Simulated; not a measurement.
# WO3 (P4/ncc): how G0W0 depends on its starting point, part 2 of 2

How much of the starting functional survives in the G0W0 gap of WO3 (P4/ncc)?

G0W0 on several functionals, plane waves, PAW. Known limits of the many-body steps: not at the basis limit; no spin-orbit coupling; coarse k mesh.

So far. Step 2 (G0W0 on LDA): The gap on the mesh goes from 0.79 eV to 1.75 eV, a correction of +0.96 eV. Between the two edge states, bare exchange in place of the xc potential would open the gap by 9.77 eV, and correlation takes back 8.81 eV.

In doubt: masses and optical values from hybrid runs of this build are listed as unsure (step 4), which bears on the screening that GW takes from such a start.

## 3. G0W0 on PBEsol

One-shot GW remembers its start. Another functional's orbitals and levels show by how much.

This step: G0W0 on PBEsol, plane waves, PAW.

Contents of input.yaml:

```yaml
crystal:
  lattice:
    - [5.2885, 0.0, 0.0]
    - [0.0, 5.2885, 0.0]
    - [0.0, 0.0, 7.8626]
  atoms:
    - { symbol: W, position: [0.5, 0.0, 0.282010895] }
    - { symbol: W, position: [0.0, 0.5, 0.217989105] }
    - { symbol: W, position: [0.0, 0.5, 0.717989105] }
    - { symbol: W, position: [0.5, 0.0, 0.782010895] }
    - { symbol: O, position: [0.2211397811, 0.7788602189, 0.25] }
    - { symbol: O, position: [0.7211397811, 0.7211397811, 0.25] }
    - { symbol: O, position: [0.7788602189, 0.2211397811, 0.25] }
    - { symbol: O, position: [0.2788602189, 0.2788602189, 0.25] }
    - { symbol: O, position: [0.2788602189, 0.7211397811, 0.75] }
    - { symbol: O, position: [0.7788602189, 0.7788602189, 0.75] }
    - { symbol: O, position: [0.7211397811, 0.2788602189, 0.75] }
    - { symbol: O, position: [0.2211397811, 0.2211397811, 0.75] }
    - { symbol: O, position: [0.5, 0.0, 0.0052932372] }
    - { symbol: O, position: [0.0, 0.5, 0.4947067628] }
    - { symbol: O, position: [0.0, 0.5, 0.9947067628] }
    - { symbol: O, position: [0.5, 0.0, 0.5052932372] }
kpoints:
  mp_grid: { grid: [4, 4, 2] }
hamiltonian:
  xc: pbesol
scf:
  occupations: { method: fixed }
gw:
  n_empty_bands: 1010
  ecut_chi: 160.0
  qp_bands: [v4, c4]
  qp_kpoints: band_edges
  screening: { model: contour_deformation }
```

The run is started by

```console
$ dft run input.yaml --threads 3 --pin off --max-ram 92160MiB --backend cuda --events-out ev --progress --plain --runs-dir out --devices 1 --max-vram 13GiB  # rebuilt from the run's record
```

Numbers of over 12 decimals in the logs are rounded to 6 here.

What it wrote:

```text
GPUs: using 1 of 1 available (devices: 1).
[...]
GPU FFT provider: cuFFT
GPU libraries: cuBLAS 13.8.2, cuFFT 12.4.0, cuSOLVER 12.3.4
Crystal: 16 atoms, lattice volume = 219.903 Å³
Basis set: ecut = 420 eV, 4291 PW (Γ)
Bands: 80, of which v1, the nominal top of the filled ones, is band 64 counted from 1 (63 counted from 0)
Symmetry: 16 space group operations
[...]
k-points: 12 of 32
[...]
GPU buffer pool allocated for 69984 grid points (all kernels)
[...]
SCF iter   1: F=—  HF=-47760.959661 eV  |F-HF|=—  |Δ(HF+E_count)|=         —  Δρ=1.71e-2  dr2=5.64e-1  ethr=1.77e-3  ⟨swp⟩=4.8  Hψ=3300  notcnv=0  defer=154
[...]
SCF iter   8: F=-47760.839301 eV  HF=-47760.839301 eV  |F-HF|=7.39e-8  |Δ(HF+E_count)|=   7.76e-7  Δρ=3.08e-6  dr2=3.60e-8  ethr=7.81e-11  ⟨swp⟩=11.2  Hψ=3529  notcnv=0
SCF 1 converged in 8 iterations: F = -47760.839301 eV  dr2 = 3.60e-8
[...]
NSCF: frozen V_eff on 12 k-points
[...]
G₀W₀ screening: q 1/12
[... further progress lines ...]
SCF converged after 8 iterations
Free energy (F): -47760.839301 eV
[...]
Internal energy: -47760.839301 eV  (E = F + TS)
E sigma→0 (E₀):  -47760.839301 eV
Fermi energy:    5.933745 eV
[...]
--- Band table (eV; the first three rows and the last of 12) ---
  k-point 0: bands = [... 60 lower, 5.8121, 5.8121, 5.9329, 5.9331, 6.7668, 6.7752, 7.6432, 7.6432, ... 12 higher]
  k-point 1: bands = [... 60 lower, 5.2187, 5.2187, 5.9337, 5.9337, 6.7711, 6.7711, 8.8628, 8.8628, ... 12 higher]
  k-point 2: bands = [... 60 lower, 5.6753, 5.7465, 5.7512, 5.7606, 7.8971, 7.9385, 8.1520, 8.3249, ... 12 higher]
  k-point 11: bands = [... 60 lower, 5.1955, 5.1955, 5.1955, 5.1955, 8.9389, 8.9389, 8.9389, 8.9389, ... 12 higher]
[...]
0    61      5.8121   -26.0676     4.4702   -21.2005  0.6971     5.4107     5.4153  root
     0    62      5.8121   -26.0676     4.4702   -21.2005  0.6971     5.4107     5.4153  root
     0    63      5.9329   -26.1670     4.6402   -21.1747  0.6926     5.5771     5.5807  root
     0    64      5.9331   -26.1537     4.6370   -21.1636  0.6928     5.5764     5.5801  root
     0    65      6.7668   -15.5923    -4.1752   -20.3319  0.7711     7.3380     7.3313  root
     0    66      6.7752   -15.5437    -4.1967   -20.3052  0.7712     7.3467     7.3399  root
     0    67      7.6432   -15.7636    -3.9700   -20.4070  0.7601     8.3278     8.3167  root
     0    68      7.6432   -15.7636    -3.9700   -20.4070  0.7601     8.3278     8.3167  root
[...]
11    65      8.9389   -16.6378    -4.2625   -21.6350  0.7388     9.6903     9.6736  root
    11    66      8.9389   -16.6378    -4.2625   -21.6350  0.7388     9.6903     9.6736  root
    11    67      8.9389   -16.6378    -4.2625   -21.6350  0.7388     9.6903     9.6736  root
    11    68      8.9389   -16.6378    -4.2625   -21.6350  0.7388     9.6903     9.6736  root
```

Run time: 1.9 min. Hardware: 1 × NVIDIA H100 80GB HBM3 (shared by 6 runs) with 3 threads of AMD EPYC 7R13 (Zen 3), shared host; peak memory 4.3 GiB.

Numbers from this step:

```
bands summed                                 : 1074
RPA ε∞ on this mesh (eigenvalues)            : 4.972, 9.122, 9.122
plane waves in the screening matrix          : 1025
q-points in the mesh                         : 32
G0W0 gap on the mesh                         : 1.750 eV
k of the valence top                         : 0, 0, -0.5
k of the conduction bottom                   : 0, 0, 0
starting gap on the mesh                     : 0.8331 eV
Z at the valence top                         : 0.6926
Z at the conduction bottom                   : 0.7711
least direct G0W0 gap on the computed points : 1.751 eV
```

Against the run with 4×4×2 mesh, 1010 empty bands, screening to 160 eV on LDA, the gap moves by −0.003 eV, while the start moved by +0.04 eV.

## 4. G0W0 on HSE06

This step: G0W0 on HSE06, plane waves, PAW.

Edit input.yaml of step 3 so:

```diff
@@ -25,3 +25,3 @@
 hamiltonian:
-  xc: pbesol
+  xc: hse06
 scf:
```

What it wrote:

```text
GPUs: using 1 of 1 available (devices: 1).
[...]
davidson cushion auto → on  (no smearing: the cushion is to keep the highest requested band from converging to the state above it; pin scf.eigensolver.cushion to override)
[...]
GPU FFT provider: cuFFT
GPU libraries: cuBLAS 13.8.2, cuFFT 12.4.0, cuSOLVER 12.3.4
Crystal: 16 atoms, lattice volume = 219.903 Å³
Basis set: ecut = 420 eV, 4291 PW (Γ)
[...]
0    67      7.9195   -15.2879    -3.9552   -19.7067  0.8008     8.3853     8.3831  root
     0    68      7.9195   -15.2879    -3.9552   -19.7067  0.8008     8.3853     8.3831  root
[...]
11    65      9.2899   -16.2076    -4.1459   -20.8771  0.7843     9.8170     9.8134  root
    11    66      9.2899   -16.2076    -4.1459   -20.8771  0.7843     9.8170     9.8134  root
    11    67      9.2899   -16.2076    -4.1459   -20.8771  0.7843     9.8170     9.8134  root
    11    68      9.2899   -16.2076    -4.1459   -20.8771  0.7843     9.8170     9.8134  root
[key lines of the parts left out:]
Free energy (F): -48352.864771 eV
Fermi energy:    4.985462 eV
```

Run time: 4.7 min. Hardware: 1 × NVIDIA H100 80GB HBM3 (shared by 6 runs) with 3 threads; peak memory 4.7 GiB; 6.5 min of CPU time.

This step gave:

```yaml
bands_summed: 1074
rpa_eps_infinity_on_this_mesh_eigenvalues: 3.901, 5.447, 5.447
plane_waves_in_the_screening_matrix: 1025
g0w0_gap_on_the_mesh: 2.034 eV
k_of_the_valence_top: 0, 0, -0.5
k_of_the_conduction_bottom: 0, 0, 0
starting_gap_on_the_mesh: 2.019 eV
least_direct_g0w0_gap_on_the_computed_points: 2.034 eV
```

Against the run with 4×4×2 mesh, 1010 empty bands, screening to 160 eV on PBEsol, the gap moves by +0.28 eV, while the start moved by +1.19 eV.

## 5. The starts together

All on the 4×4×2 mesh with 1010 empty bands and screening to 160 eV. Times are wall times on 1 × NVIDIA H100 80GB HBM3 (shared by 6 runs) with 3 threads of AMD EPYC 7R13 (Zen 3), shared host. The host was busy with other work, so they are no guide to cost.

| start | starting gap (eV) | shift (eV) | G0W0 gap (eV) | RPA ε∞ (harmonic mean) | Z (valence, conduction) | time |
| --- | --- | --- | --- | --- | --- | --- |
| LDA | 0.79 | +0.96 | 1.75 | 7.31 | 0.69, 0.77 | 1.7 min |
| PBEsol | 0.83 | +0.92 | 1.75 | 7.14 | 0.69, 0.77 | 1.9 min |
| HSE06 | 2.02 | +0.01 | 2.03 | 4.81 | 0.74, 0.81 | 4.7 min |

How the two edges are built up, in eV (the quasiparticle level is the starting level plus Σx plus Σc less Vxc):

| run | edge | start | Σx | Σc | Vxc | Z | QP |
| --- | --- | --- | --- | --- | --- | --- | --- |
| LDA | valence top | 5.67 | -26.15 | 4.56 | -21.39 | 0.69 | 5.48 |
| LDA | conduction bottom | 6.46 | -15.59 | -4.24 | -20.61 | 0.77 | 7.23 |
| PBEsol | valence top | 5.93 | -26.17 | 4.64 | -21.17 | 0.69 | 5.58 |
| PBEsol | conduction bottom | 6.77 | -15.59 | -4.18 | -20.33 | 0.77 | 7.33 |
| HSE06 | valence top | 4.99 | -26.31 | 4.23 | -22.39 | 0.74 | 5.28 |
| HSE06 | conduction bottom | 7.00 | -15.11 | -4.16 | -19.58 | 0.81 | 7.32 |

For a hybrid start, Vxc holds its share of exact exchange.

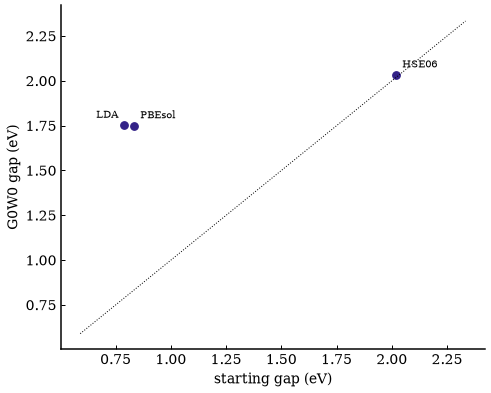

G0W0 gap against starting gap; on the dotted line the correction would vanish.

## 6. What came out

| Item | Value |
| --- | --- |
| G0W0@LDA | 1.75 eV (start 0.79 eV) |
| G0W0@PBEsol | 1.75 eV (start 0.83 eV) |
| G0W0@HSE06 | 2.03 eV (start 2.02 eV) |
| known limits | not at the basis limit; no spin-orbit coupling; coarse k mesh |

**Reading.** The starting gaps span 1.23 eV and the G0W0 gaps 0.28 eV. Between LDA and HSE06, 0.28 eV of the 1.23 eV survives, 23 %. HSE06 screens less than LDA (ε∞ 4.81 against 7.31). Of the 0.28 eV by which its G0W0 gap is higher, the correlation part gives +0.43 eV, and exchange with the one-particle terms, which follow the orbitals, −0.14 eV. The smallest correction, +0.01 eV, is on HSE06, the start nearest to reproducing itself. Bands and cutoff are finite, so the gap is not at the basis limit. The miss can reach some tenths of an eV and take either sign; the mesh is an error of its own. The 4×4×2 mesh is coarse for this cell (its supercell is 16 Å along the shortest edge). The RPA ε∞ on it, from the LDA start, is 5.04 and 9.43; such meshes misread the long-range screening, most where the gap is narrow. The many-body steps are scalar-relativistic: spin-orbit coupling is not in them.

[Paths, hosts, dates, memory and timing lines, banners, echoed tables and standing remarks are left out of the program output.]

[Logs are printed without paths, hosts, clocks, repeated set-up lines and the standing remarks that a program may print on its own settings, such as how far it seeks lower states.]

[Runs of the session that timed out or met a known fault of the program may be left out.]

[Cells called generated may have been cut or substituted from an entry of the Crystallography Open Database or the Materials Project.]

[Hosts, paths, dates, database ids (printed as entryN), source tags and the programs' standing remarks are cut or masked in the printed files.]
